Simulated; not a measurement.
## Electronic structure of SnO2 in real space

Input

```
crystal:
  lattice:
    - [-5.4033993091, 5.4033993091, 1.71095]
    - [5.4033993091, -5.4033993091, 1.71095]
    - [5.4033993091, 5.4033993091, -1.71095]
  atoms:
    - { symbol: Sn, position: [0.3494020669, 0.1660259167, 0.5154279836] }
    - { symbol: Sn, position: [0.8339740833, 0.3494020669, 0.1833761502] }
    - { symbol: Sn, position: [0.1660259167, 0.6505979331, 0.8166238498] }
    - { symbol: Sn, position: [0.6505979331, 0.8339740833, 0.4845720164] }
    - { symbol: O, position: [0.1604917127, 0.4587329145, 0.6192246272] }
    - { symbol: O, position: [0.5412670855, 0.1604917127, 0.7017587982] }
    - { symbol: O, position: [0.4587329145, 0.8395082873, 0.2982412019] }
    - { symbol: O, position: [0.8395082873, 0.5412670855, 0.3807753728] }
    - { symbol: O, position: [0.843731647, 0.7902137866, 0.6339454336] }
    - { symbol: O, position: [0.2097862134, 0.843731647, 0.0535178604] }
    - { symbol: O, position: [0.156268353, 0.2097862134, 0.3660545664] }
    - { symbol: O, position: [0.7902137866, 0.156268353, 0.9464821396] }
basis:
  ecutwfc: 520.0
kpoints:
  mp_grid: { grid: [10, 10, 10] }
hamiltonian:
  xc: pbe
  pseudopotentials: { kind: paw, paw: { folder: soft_1 } }
scf:
  occupations: { method: gaussian, width: 0.05 }
output:
  forces: true
  stress: true
  eigenvalues: true
  write_density: true
  write_potential: true
  elf: true
  volumetric_format: npy
```

Run with:

```sh
dft run input.yaml --threads 4 --pin off --max-ram 8192MiB --backend cpu --events-out ev --progress --plain --runs-dir out
```

Below, planes, directions and counts refer to the conventional cell (a = 10.81 Å, b = 10.81 Å, c = 3.42 Å, α = 90.00°, β = 90.00°, γ = 90.00°).

Space group I4/m; a point of a scan over the structure, not its minimum; a structure from a database of computed crystals, not necessarily the ambient phase; not relaxed (largest force 0.5 eV/Å); computed pressure about −8 GPa in this cell; PAW files of the earlier set (soft_1).

The calculation used an electronic-structure code, DFT PBE, scalar-relativistic, plane waves, PAW.

The density is the valence pseudo-density of a PAW calculation; it isn't the true density close to the nuclei.

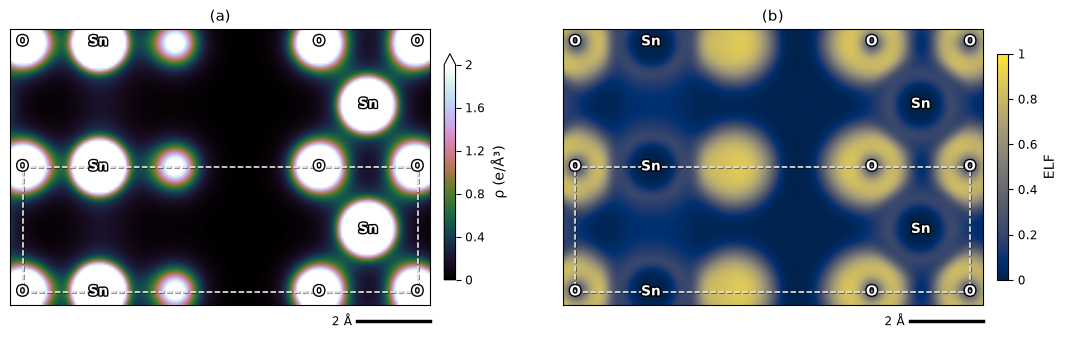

Figure 1. (a) valence electron density; (b) ELF on the (010) plane of the conventional cell.

Read the bonding off the picture.

Answer.
- The plane passes through Sn and O nuclei.
- Atoms just off the plane (O, 0.5 Å away) can leave unmarked features too.
- Sn–O (2.07 Å): ρ is about 0.62 e/Å³ halfway; the ELF peaks at about 0.80 in the valence shell of O, 0.6 Å from its nucleus, and is about 0.30 at the midpoint: no localised pair shows between them.
- Sn–O (2.18 Å): the density is about 0.5 e/Å³ at the midpoint; the ELF peaks at about 0.80 in the valence shell of O, 0.6 Å from its nucleus, and is about 0.25 at the midpoint; no localised pair shows between them.
- Between the atoms the lowest density in this plane is 0.006 e/Å³.
- The ELF also peaks beside O, away from the bonds: lone-pair regions.

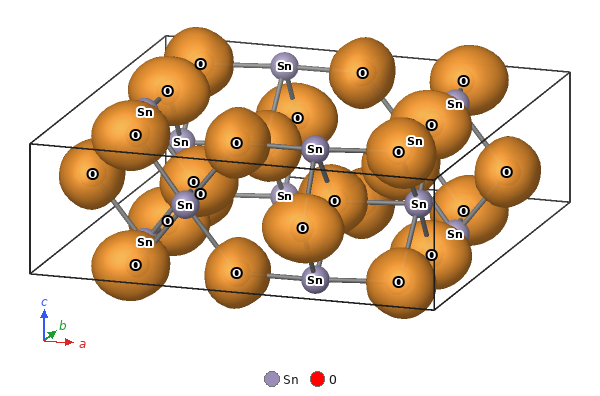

Figure 2. Isosurface of the ELF at 0.65 (orange), seen slightly off an axis. Only the valence region is drawn (cores and ρ < 0.01 e/Å³ removed). Sticks mark near contacts.

What do the ELF domains correspond to?

Answer. The surface consists of 16 regions wrapped around O (the valence shell of each), counted in one cell of 24 atoms. Any copies at cell faces, edges or corners count once. Profiles from the grid: Sn–O (2.14 Å): the ELF peaks at about 0.80 in the valence shell of O, 0.6 Å from its nucleus, and is about 0.30 at the midpoint (no shared electron pair shows on this line).

Metal or insulator at this level of theory?

Answer. It is gapped, with a Kohn–Sham gap of 1.1 eV on the k-point mesh (the band edges may lie off the mesh, which would make the gap smaller).

Cost: the PBE single point behind this (12 atoms in its input) needed 52 s on 4 threads of Arm Neoverse V2, with a peak memory of 1.8 GiB. The host was shared, and the program was a development build.
